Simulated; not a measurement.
# Single-point calculation, with input and output: CH6O2SSi

System: CH6O2SSi.
Method: RKS PBE0-D4/def2-TZVPP.

The geometry is the product side of a reaction. The reaction was set up to form O5–H6 and H1–O7 and to break H1–Si2 and H6–O7 (atoms counted from 1 in the order of the input); sticks are drawn by distance alone. The geometry comes from this level: PBE0-D4/def2-TZVP.

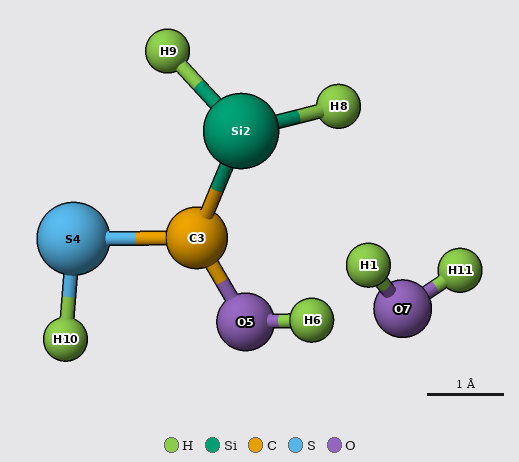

Figure 1. The structure (ball-and-stick view, seen at a tilt; atoms are numbered from 1 in the order of the input). Bond lengths as drawn: C–O 1.31 Å, C–S 1.72 Å, C–Si 1.85 Å, H–O 0.96 to 1.00 Å, H–S 1.35 Å and H–Si 1.50 Å.

### The input
```yaml
crystal:
  periodic: [false, false, false]
  atoms:
    - {symbol: H, position_ang: [1.613354, -0.331678, 1.354618]}
    - {symbol: Si, position_ang: [0.587278, 1.331767, -0.427357]}
    - {symbol: C, position_ang: [-0.901362, 0.238632, -0.300907]}
    - {symbol: S, position_ang: [-2.457267, 0.909886, -0.617958]}
    - {symbol: O, position_ang: [-0.927798, -0.975775, 0.190208]}
    - {symbol: H, position_ang: [-0.012986, -1.235001, 0.491777]}
    - {symbol: O, position_ang: [1.488490, -1.282582, 1.199101]}
    - {symbol: H, position_ang: [1.499448, 0.462665, -1.247978]}
    - {symbol: H, position_ang: [0.077664, 2.399690, -1.342255]}
    - {symbol: H, position_ang: [-3.170677, 0.012769, 0.094883]}
    - {symbol: H, position_ang: [2.204055, -1.530473, 0.605868]}
basis:
  gaussian: {orbitals: def2-TZVPP}
hamiltonian: {xc: pbe0, dispersion: d4}
output: {orbitals: {seedname: orbitals}}
```

Hardware: 8 threads of AMD EPYC, 31 GiB of memory available, shared host.

Command:
```bash
dft run in.yaml --threads 8 --pin off --events-out ev --progress --plain --max-ram 19148MiB
```

### What the program printed
```
Functional definition: PBE0
  name "PBE0"
  cite "Adamo & Barone, J. Chem. Phys. 110, 6158 (1999) doi:10.1063/1.478522"
  cite "Perdew, Burke & Ernzerhof, Phys. Rev. Lett. 77, 3865 (1996) doi:10.1103/PhysRevLett.77.3865"
  parent pbe
  parameter a = 0.25
  parameter kappa = 0.804
  parameter beta = 0.06672455060314922
  exchange = (1 - a)*pbe_x(kappa = kappa, mu = beta*pi^2/3) + a*exact_x
  correlation = pbe_c(beta = beta)
1442 factors; their error is unknown
mean field evaluation 1: about -23923.1461 eV, gradient 6.4e1 eV
mean field evaluation 2: about -23909.4046 eV, gradient 1.0e2 eV
mean field evaluation 4: about -23930.2709 eV, gradient 8.3e0 eV
mean field evaluation 8: about -23930.4098 eV, gradient 2.2e-1 eV
mean field evaluation 16: about -23930.4468 eV, gradient 2.3e-4 eV
mean field -23930.44683758 eV, -879.4277006417 hartree, gradient 5.5e-5 eV, S^2 0.000000; 0 other end points of the search recorded, 0 dependent functions left out
reference -23930.44686734 eV, -879.4277017352 hartree; 29, 29 occupied and 232, 232 virtual orbitals, 1442 factors
Total energy: -23930.66950430 eV, -879.4358834928 hartree
```

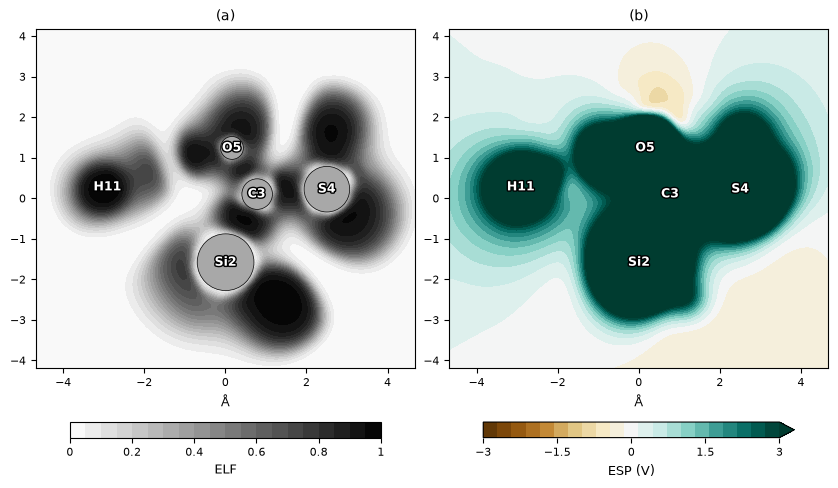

Figure 2. (a) ELF; (b) molecular electrostatic potential on the plane of atoms Si2, C3 and S4. Grey discs, where drawn, cover atomic cores. C–Si (1.85 Å): the ELF peaks at about 0.95 between the atoms, which marks localised, shared-pair bonding.

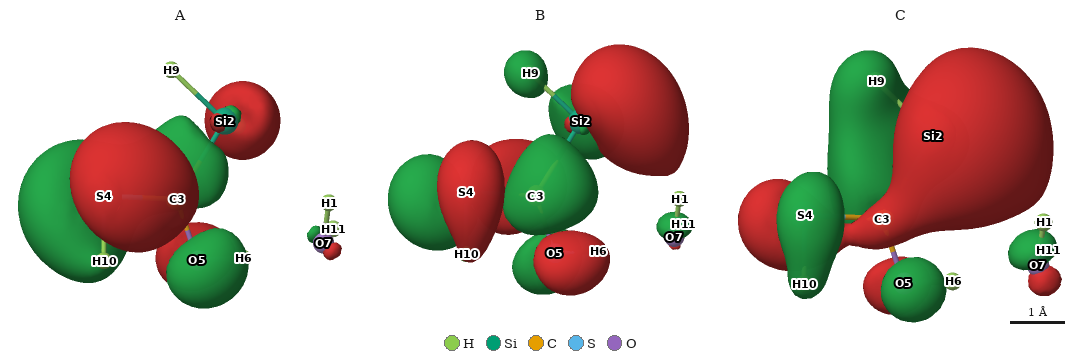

Figure 3. Three frontier orbitals at ±0.08 Å⁻³ᐟ² (green and red are the two phases). A is the HOMO−1 (−8.35 eV). C is the HOMO (−5.73 eV). By Hirshfeld shares it lies mainly on Si2 (60 %), C3 (10 %) and S4 (10 %). B is the LUMO (−1.85 eV). It lies mainly on C3 (35 %), Si2 (25 %), S4 (20 %) and O5 (10 %). The HOMO–LUMO gap is 3.88 eV between the orbital energies.

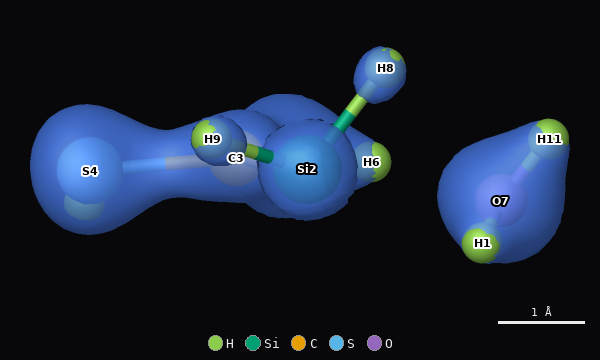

Figure 4. Isosurface of the total electron density at 1 e/Å³ (blue), seen from the side. At this value the surface falls into five separate pieces. It is pinched off along the O···H (1.66 Å) and C–Si (1.85 Å) contacts. On the grid the lowest density along these lines, outside the cores, is 0.35 e/Å³ (O···H, 1.66 Å), 2.2 e/Å³ (C–O, 1.31 Å), 1.5 e/Å³ (C–S, 1.72 Å) and 0.78 e/Å³ (C–Si, 1.85 Å).

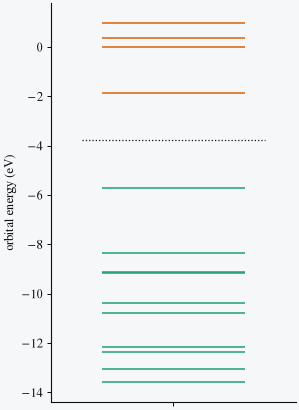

Figure 5. Orbital energies near the frontier; the dotted line parts filled from empty levels, and levels within 0.02 eV of each other stand side by side. Highest filled −5.73 eV, lowest empty −1.85 eV, 3.88 eV apart.

### Results in brief

| quantity | value |
| --- | --- |
| outcome | converged |
| total energy | −23930.6695 eV |
| mean-field energy | −23930.4469 eV |
| dispersion energy | −0.2226 eV |
| SCF solution under orbital rotations | stable |
| HOMO | −5.73 eV |
| LUMO | −1.85 eV |
| wall time | 0.75 s (CPU time 4.6 s) |
| peak memory | 0.72 GiB |
